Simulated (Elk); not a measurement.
# Which kernel shows the exciton? All-electron spectra of SrTiO3 (Tausonite)

Aim: the absorption spectrum of SrTiO3 (Tausonite) from independent particles, RPA, two TDDFT kernels and the Bethe-Salpeter equation.

Main program and level: Elk 11.2.3 (patched build); PBE with a scissors shift, linear response and BSE, all-electron APW+lo.

### 1. The structure

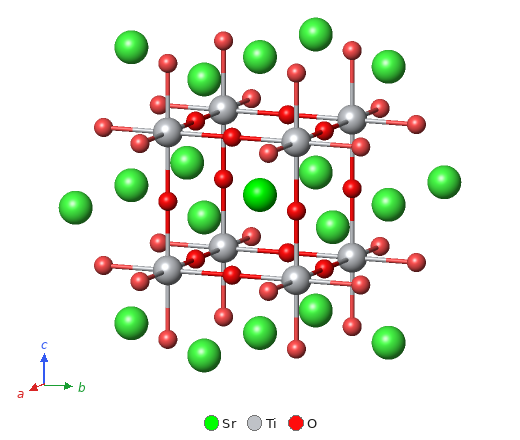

Start, viewed slightly off an axis; strontium green, titanium light grey, oxygen red. Some periodic images of atoms are drawn too.

The cell and positions come from the Crystallography Open Database and are kept as given unless a step says otherwise.

### 2. Ground state

elk.in reads:

```
tasks
  0

xctype
  20

rgkmax
  8.5

gmaxvr
  18.0

lmaxapw
  10

lmaxo
  8

nxlo
  2

lorbcnd
  .true.

autolinengy
  .true.

tshift
  .false.

ngridk
  6 6 6

swidth
  0.0005

maxscl
  80

sppath
  './'

avec
  7.3799096400 0.0000000000 0.0000000000
  0.0000000000 7.3799096400 0.0000000000
  0.0000000000 0.0000000000 7.3799096400

atoms
  3
  'Sr.in'
  1
  0.5000000000 0.5000000000 0.5000000000
  'Ti.in'
  1
  0.0000000000 0.0000000000 0.0000000000
  'O.in'
  3
  0.5000000000 0.0000000000 0.0000000000
  0.0000000000 0.5000000000 0.0000000000
  0.0000000000 0.0000000000 0.5000000000
```

Command:

```
OMP_NUM_THREADS=4 elk > log
```

Numbers of over 12 decimals in the logs are rounded to 6 here.

Output:

```text
┌─────────────────────────┐
│ Elk code version 11.2.3 │
└─────────────────────────┘

All units are atomic (Hartree, Bohr, etc.)

┌─────────────────────────────────────────────────┐
│ Ground-state run starting from atomic densities │
└─────────────────────────────────────────────────┘

Lattice vectors :
   7.379909640       0.000000000       0.000000000
   0.000000000       7.379909640       0.000000000
   0.000000000       0.000000000       7.379909640

Reciprocal lattice vectors :
  0.8513905473       0.000000000       0.000000000
   0.000000000      0.8513905473       0.000000000
   0.000000000       0.000000000      0.8513905473

Unit cell volume      :    401.9325080
Brillouin zone volume :   0.6171439446

Muffin-tin inner radius fraction :   0.1000000000E-01

Nuclei treated as point charges

Species : 1 (Sr)
 parameters loaded from : Sr.in
 name : strontium
 nuclear charge    :   -38.00000000
 electronic charge :    38.00000000
 atomic mass :    159721.4892
 muffin-tin radius :    2.600000000
 number of radial points in muffin-tin :   1193
 inner part over the whole radius :   0.9909106339E-02
 number on inner part of muffin-tin    :    847
 approximate nuclear radius :   0.8067967193E-04
 number of mesh points to nuclear radius :    415
 atomic positions (lattice), magnetic fields (Cartesian) :
  1 :   0.50000000  0.50000000  0.50000000    0.00000000  0.00000000  0.00000000

Species : 2 (Ti)
 parameters loaded from : Ti.in
 name : titanium
 nuclear charge    :   -22.00000000
 electronic charge :    22.00000000
 atomic mass :    87256.20317
 muffin-tin radius :    2.079974183
 number of radial points in muffin-tin :    993
 inner part over the whole radius :   0.9944280988E-02
 number on inner part of muffin-tin    :    696
 approximate nuclear radius :   0.6805665174E-04
 number of mesh points to nuclear radius :    328
 atomic positions (lattice), magnetic fields (Cartesian) :
  1 :   0.00000000  0.00000000  0.00000000    0.00000000  0.00000000  0.00000000

Species : 3 (O)
 parameters loaded from : O.in
 name : oxygen
 nuclear charge    :   -8.000000000
 electronic charge :    8.000000000
 atomic mass :    29165.12205
 muffin-tin radius :    1.559980637
 number of radial points in muffin-tin :    593
 inner part over the whole radius :   0.9912499001E-02
 number on inner part of muffin-tin    :    406
 approximate nuclear radius :   0.5115538663E-04
 number of mesh points to nuclear radius :    175
 atomic positions (lattice), magnetic fields (Cartesian) :
  1 :   0.50000000  0.00000000  0.00000000    0.00000000  0.00000000  0.00000000
  2 :   0.00000000  0.50000000  0.00000000    0.00000000  0.00000000  0.00000000
  3 :   0.00000000  0.00000000  0.50000000    0.00000000  0.00000000  0.00000000

Total number of atoms per unit cell :    5
Total muffin-tin volume :    159.0207215
[...]
Coulomb                     :     -8450.4945676561
 Coulomb potential           :     -6619.2257175806
 nuclear-nuclear             :     -592.37985850864
 electron-nuclear            :     -9109.3400623202
 Hartree                     :      1251.2253531728
 Madelung                    :     -5140.8817088658
 xc potential                :     -231.91533646823
 exchange                    :     -170.06150357642
 correlation                 :     -3.671744
 electron entropic           :    -0.10908047784289E-11
 total energy                :     -4260.8070146016

Difference between fixed linearisation and Fermi energies (dlefe) :  -0.1534107750

Density of states at Fermi energy :   0.2001314784E-06
 (states/Hartree/unit cell)

Estimated indirect band gap :   0.2190539704
 from k-point 20 to k-point 1
Estimated direct band gap   :   0.2322712240
 at k-point 1

Charges :
 core                        :    44.00000000
 valence                     :    40.00000000
 interstitial                :    6.487523386
 muffin-tins (core leakage)
  species : 1 (Sr)
   atom 1                    :    35.80303865     (  0.2933814886E-04)
  species : 2 (Ti)
   atom 1                    :    18.87729548     ( -0.1898111091E-06)
  species : 3 (O)
   atom 1                    :    7.610714161     ( -0.9253301902E-07)
[...]
total in muffin-tins        :    77.51247661
 total calculated charge     :    83.99965038
 total charge                :    84.00000000
 error                       :   0.3496218509E-03

[... loops left out ...]

┌──────────────────┐
│ Loop number : 18 │
└──────────────────┘

Energies :
 Fermi                       :     0.271617
 sum of occupied eigenvalues :     -2476.0196831704
 electron kinetic            :      4363.0310542867
 core electron kinetic       :      4196.4126292951
 Coulomb                     :     -8449.6150190090
 Coulomb potential           :     -6614.1210371732
 nuclear-nuclear             :     -592.37985850864
 electron-nuclear            :     -9112.1962447304
 Hartree                     :      1254.9610842301
 Madelung                    :     -5142.5545004224
 xc potential                :     -224.92970028396
 exchange                    :     -169.52442331297
 correlation                 :     -3.693620
 electron entropic           :    -0.10654695535985E-11
 total energy                :     -4259.8020076433

Difference between fixed linearisation and Fermi energies (dlefe) :  -0.9840907228E-01

Density of states at Fermi energy :   0.2001450558E-06
 (states/Hartree/unit cell)

Estimated indirect band gap :   0.6923156933E-01
 from k-point 20 to k-point 1
Estimated direct band gap   :   0.8219120046E-01
 at k-point 1

Charges :
 core                        :    44.00000000
 valence                     :    40.00000000
 interstitial                :    7.098976860
 muffin-tins (core leakage)
  species : 1 (Sr)
[...]
species : 2 (Ti)
[...]
species : 3 (O)
[...]
atom 2                    :    7.075599725     ( -0.8653752825E-07)
   atom 3                    :    7.075599725     ( -0.8653752825E-07)
 total in muffin-tins        :    76.90102314
 total calculated charge     :    83.99969246
 total charge                :    84.00000000
 error                       :   0.3075449687E-03

┌──────────────────────────────┐
│ Self-consistent loop stopped │
└──────────────────────────────┘

Wrote STATE.OUT
```

Wall time 64 s (4 threads of Arm Neoverse V1, shared host); peak memory 0.4 GiB.

Gap 1.88 eV, least direct gap 2.24 eV on this mesh.

### 3. TB09 potential

The TB09 potential is fitted to give wider gaps than a GGA at the cost of a density functional; the difference of the two least direct gaps sets the scissors shift.

elk.in: that of step 2 with these lines changed.

```diff
@@ -4,3 +4,3 @@
 xctype
-  20
+  100 208 12
 
@@ -18,9 +18,3 @@
 
-nxlo
-  2
-
 lorbcnd
-  .true.
-
-autolinengy
   .true.
@@ -37,3 +31,12 @@
 maxscl
-  80
+  35
+
+mixtype
+  3
+
+epspot
+  1.e-5
+
+epsengy
+  1.0
```

Command:

```
OMP_NUM_THREADS=4 elk > log
```

Output:

```text
┌─────────────────────────┐
│ Elk code version 11.2.3 │
└─────────────────────────┘

All units are atomic (Hartree, Bohr, etc.)

┌─────────────────────────────────────────────────┐
│ Ground-state run starting from atomic densities │
└─────────────────────────────────────────────────┘

Lattice vectors :
   7.379909640       0.000000000       0.000000000
   0.000000000       7.379909640       0.000000000
   0.000000000       0.000000000       7.379909640

Reciprocal lattice vectors :
  0.8513905473       0.000000000       0.000000000
[...]
muffin-tins (core leakage)
  species : 1 (Sr)
[...]
species : 2 (Ti)
[...]
species : 3 (O)
[...]
atom 2                    :    7.215728470     ( -0.1147778672E-06)
   atom 3                    :    7.215728470     ( -0.1147778672E-06)
 total in muffin-tins        :    77.21941373
 total calculated charge     :    83.99964206
 total charge                :    84.00000000
 error                       :   0.3579391173E-03

Tran-Blaha '09 constant c :    1.405388118

┌──────────────────────────────┐
│ Self-consistent loop stopped │
└──────────────────────────────┘

Wrote STATE.OUT
[key lines of the parts left out:]
total energy                :     -4085.8650462793
```

The job ended after 3 min (4 threads; peak memory 0.41 GiB).

Gap 2.66 eV, least direct gap 3.07 eV on this mesh. The potential's own target was not met, but the gap had settled. The shift taken is 0.830 eV.

### 4. Shifted mesh for spectra

Spectra converge faster on a mesh shifted off the symmetry points, so the states are solved again there.

elk.in: that of step 3 with these lines changed.

```diff
@@ -4,3 +4,3 @@
 xctype
-  100 208 12
+  20
 
@@ -18,3 +18,9 @@
 
+nxlo
+  2
+
 lorbcnd
+  .true.
+
+autolinengy
   .true.
@@ -25,3 +31,3 @@
 ngridk
-  6 6 6
+  4 4 4
 
@@ -31,12 +37,9 @@
 maxscl
-  35
+  80
 
-mixtype
-  3
+vkloff
+  0.05 0.15 0.25
 
-epspot
-  1.e-5
-
-epsengy
-  1.0
+nempty
+  10
```

Command:

```
OMP_NUM_THREADS=4 elk > log
```

Output:

```text
┌─────────────────────────┐
│ Elk code version 11.2.3 │
└─────────────────────────┘

All units are atomic (Hartree, Bohr, etc.)

┌─────────────────────────────────────────────────┐
│ Ground-state run starting from atomic densities │
└─────────────────────────────────────────────────┘

Lattice vectors :
   7.379909640       0.000000000       0.000000000
   0.000000000       7.379909640       0.000000000
   0.000000000       0.000000000       7.379909640

Reciprocal lattice vectors :
  0.8513905473       0.000000000       0.000000000
[...]
interstitial                :    7.099339748
 muffin-tins (core leakage)
  species : 1 (Sr)
[...]
species : 2 (Ti)
[...]
species : 3 (O)
[...]
atom 2                    :    7.075845310     ( -0.8653137895E-07)
   atom 3                    :    7.075845310     ( -0.8653137895E-07)
 total in muffin-tins        :    76.90066025
 total calculated charge     :    83.99967982
 total charge                :    84.00000000
 error                       :   0.3201800904E-03

┌──────────────────────────────┐
│ Self-consistent loop stopped │
└──────────────────────────────┘

Wrote STATE.OUT
[key lines of the parts left out:]
total energy                :     -4259.8017391442
```

Run time: 3.1 min. Hardware: 4 threads; peak memory 0.51 GiB; 12 min of CPU time.

Gap 1.94 eV, least direct gap 2.32 eV on this mesh.

### 5. Independent particles

The simplest spectrum: a sum over transitions, no local fields.

elk.in: that of step 4 with these lines changed.

```diff
@@ -1,3 +1,4 @@
 tasks
-  0
+  120
+  121
 
@@ -33,8 +34,2 @@
 
-swidth
-  0.0005
-
-maxscl
-  80
-
 vkloff
@@ -44,2 +39,20 @@
   10
+
+swidth
+  0.00551
+
+scissor
+  0.03051
+
+gmaxrf
+  2.5
+
+wplot
+  241 100 0
+  0.0 0.4434
+
+optcomp
+  1 1
+  2 2
+  3 3
```

Command:

```
OMP_NUM_THREADS=4 elk > log
```

Output:

```text
┌─────────────────────────────────┐
│ Elk code version 11.2.3 started │
└─────────────────────────────────┘

Info(readinput): the functional depends on the density's gradient
 muffin-tin radial points multiplied by    2.00000
 (not where nrmtscf is given)

┌────────────────────┐
│ Current task : 120 │
└────────────────────┘
Info(checkmt): changed muffin-tin radius of species 2 (Ti) from   2.4000 to   2.0800
Info(checkmt): changed muffin-tin radius of species 3 (O) from   1.8000 to   1.5600

Info(genpmat): 1 of 64 k-points
Info(genpmat): 2 of 64 k-points
[... further progress lines ...]

Info(writepmat):
 momentum matrix elements written to file PMAT.OUT

┌────────────────────┐
│ Current task : 121 │
└────────────────────┘
Info(dielectric): 1 of 64 k-points
Info(dielectric): 4 of 64 k-points
[... further progress lines ...]

Info(dielectric):
 dielectric tensor written to EPSILON_ij.OUT
 optical conductivity written to SIGMA_ij.OUT
 for components
  i = 1, j = 1
  i = 2, j = 2
  i = 3, j = 3

┌──────────────────┐
│ Elk code stopped │
└──────────────────┘
```

Elapsed: 6 s, on 4 threads; peak memory 0.27 GiB.

ε(0) = 5.80, tallest peak 9.26 at 5.01 eV.

### 6. RPA with local fields

Local fields come in through the Hartree kernel.

elk.in: that of step 5 with these lines changed.

```diff
@@ -1,4 +1,3 @@
 tasks
-  120
-  121
+  320
 
@@ -47,3 +46,3 @@
 gmaxrf
-  2.5
+  1.5
 
@@ -57,2 +56,5 @@
   3 3
+
+fxctype
+  1
```

Command:

```
OMP_NUM_THREADS=4 elk > log
```

Output:

```text
┌─────────────────────────────────┐
│ Elk code version 11.2.3 started │
└─────────────────────────────────┘

Info(readinput): the functional depends on the density's gradient
 muffin-tin radial points multiplied by    2.00000
 (not where nrmtscf is given)

┌────────────────────┐
│ Current task : 320 │
└────────────────────┘
Info(checkmt): changed muffin-tin radius of species 2 (Ti) from   2.4000 to   2.0800
Info(checkmt): changed muffin-tin radius of species 3 (O) from   1.8000 to   1.5600
Info(tddftlr): 1 of 64 k-points
Info(tddftlr): 2 of 64 k-points
[... further progress lines ...]

Info(tddftlr):
 Dielectric tensor written to EPSILON_TDDFT_ij.OUT
 Inverse written to EPSINV_TDDFT_ij.OUT
 Macroscopic part written to EPSM_TDDFT_ij.OUT
 for components
  i = 1, j = 1
  i = 2, j = 2
  i = 3, j = 3

 Faraday angle parameters Δδ and Δβ written to FARADAY.OUT
 MOKE Kerr angle written to KERR_TDDFT.OUT
 Magnetic linear dichroism (MLD) spectrum written to MLD.OUT

 Note that the q-vector is zero and therefore the head of the
 tensor is a 3 × 3 matrix and the wings are 3 × ngrf matrices

┌──────────────────┐
│ Elk code stopped │
└──────────────────┘
```

It took 43 s on 4 threads; peak memory 0.31 GiB; 2.7 min of CPU time.

ε(0) = 5.67, tallest peak 8.93 at 5.06 eV.

### 7. Bootstrap kernel

The bootstrap kernel is long-ranged and tied to the screening, and can bind an exciton.

elk.in: that of step 6 with these lines changed.

```diff
@@ -58,3 +58,3 @@
 fxctype
-  1
+  210
```

Command:

```
OMP_NUM_THREADS=4 elk > log
```

Output:

```text
┌─────────────────────────────────┐
│ Elk code version 11.2.3 started │
└─────────────────────────────────┘

Info(readinput): the functional depends on the density's gradient
 muffin-tin radial points multiplied by    2.00000
 (not where nrmtscf is given)

┌────────────────────┐
│ Current task : 320 │
└────────────────────┘
Info(checkmt): changed muffin-tin radius of species 2 (Ti) from   2.4000 to   2.0800
Info(checkmt): changed muffin-tin radius of species 3 (O) from   1.8000 to   1.5600
Info(tddftlr): 1 of 64 k-points
Info(tddftlr): 2 of 64 k-points
[... further progress lines ...]
Info(tddftlr): done 10 bootstrap iterations
 head of matrix v⁻¹⸍² f_xc v⁻¹⸍² :   0.1502713487
  multiplied by -4π gives α :   -1.888365460

Info(tddftlr):
 Dielectric tensor written to EPSILON_TDDFT_ij.OUT
 Inverse written to EPSINV_TDDFT_ij.OUT
 Macroscopic part written to EPSM_TDDFT_ij.OUT
 for components
  i = 1, j = 1
  i = 2, j = 2
  i = 3, j = 3

 Faraday angle parameters Δδ and Δβ written to FARADAY.OUT
 MOKE Kerr angle written to KERR_TDDFT.OUT
 Magnetic linear dichroism (MLD) spectrum written to MLD.OUT

 Note that the q-vector is zero and therefore the head of the
 tensor is a 3 × 3 matrix and the wings are 3 × ngrf matrices

┌──────────────────┐
│ Elk code stopped │
└──────────────────┘
```

Elapsed: 43 s, on 4 threads; peak memory 0.31 GiB.

ε(0) = 6.47, tallest peak 12.4 at 4.91 eV.

### 8. Adiabatic LDA kernel

A local kernel lacks the 1/q² term that binds excitons in a solid.

elk.in: that of step 7 with these lines changed.

```diff
@@ -58,3 +58,3 @@
 fxctype
-  210
+  3
```

Command:

```
OMP_NUM_THREADS=4 elk > log
```

Output:

```text
┌─────────────────────────────────┐
│ Elk code version 11.2.3 started │
└─────────────────────────────────┘

Info(readinput): the functional depends on the density's gradient
 muffin-tin radial points multiplied by    2.00000
 (not where nrmtscf is given)

┌────────────────────┐
│ Current task : 320 │
└────────────────────┘
Info(checkmt): changed muffin-tin radius of species 2 (Ti) from   2.4000 to   2.0800
Info(checkmt): changed muffin-tin radius of species 3 (O) from   1.8000 to   1.5600
Info(tddftlr): 1 of 64 k-points
Info(tddftlr): 2 of 64 k-points
[... further progress lines ...]

Info(tddftlr):
 Dielectric tensor written to EPSILON_TDDFT_ij.OUT
 Inverse written to EPSINV_TDDFT_ij.OUT
 Macroscopic part written to EPSM_TDDFT_ij.OUT
 for components
  i = 1, j = 1
  i = 2, j = 2
  i = 3, j = 3

 Faraday angle parameters Δδ and Δβ written to FARADAY.OUT
 MOKE Kerr angle written to KERR_TDDFT.OUT
 Magnetic linear dichroism (MLD) spectrum written to MLD.OUT

 Note that the q-vector is zero and therefore the head of the
 tensor is a 3 × 3 matrix and the wings are 3 × ngrf matrices

┌──────────────────┐
│ Elk code stopped │
└──────────────────┘
```

Wall time 46 s (4 threads); peak memory 0.31 GiB.

ε(0) = 5.73, tallest peak 9.00 at 5.06 eV.

### 9. Inverse dielectric matrix

The static inverse dielectric matrix screens the electron-hole attraction in the next steps.

elk.in: that of step 8 with these lines changed.

```diff
@@ -1,3 +1,3 @@
 tasks
-  320
+  180
 
@@ -46,3 +46,3 @@
 gmaxrf
-  1.5
+  2.5
 
@@ -56,5 +56,2 @@
   3 3
-
-fxctype
-  3
```

Command:

```
OMP_NUM_THREADS=4 elk > log
```

Output:

```text
┌─────────────────────────────────┐
│ Elk code version 11.2.3 started │
└─────────────────────────────────┘

Info(readinput): the functional depends on the density's gradient
 muffin-tin radial points multiplied by    2.00000
 (not where nrmtscf is given)

┌────────────────────┐
│ Current task : 180 │
└────────────────────┘
Info(checkmt): changed muffin-tin radius of species 2 (Ti) from   2.4000 to   2.0800
Info(checkmt): changed muffin-tin radius of species 3 (O) from   1.8000 to   1.5600

Info(epsinv): 1 of 10 q-points
Info(epsinv): 2 of 10 q-points
[... further progress lines ...]

Info(writeepsinv):
 inverse RPA dielectric function, ϵ⁻¹(G,G',q,w), written to EPSINV.OUT

┌──────────────────┐
│ Elk code stopped │
└──────────────────┘
```

Elapsed: 14 min, on 4 threads; peak memory 0.31 GiB; 55 min of CPU time.

(Part 1 of 2 ends here.)

[Paths, hosts, dates, memory and timing lines, banners, echoed tables and standing remarks are left out of the program output.]

[Logs are printed without paths, hosts, clocks, repeated set-up lines and the standing remarks that a program may print on its own settings, such as how far it seeks lower states.]

[Runs of the session that timed out or met a known fault of the program may be left out.]

[Hosts, paths, dates, database ids (printed as entryN), source tags and the programs' standing remarks are cut or masked in the printed files.]
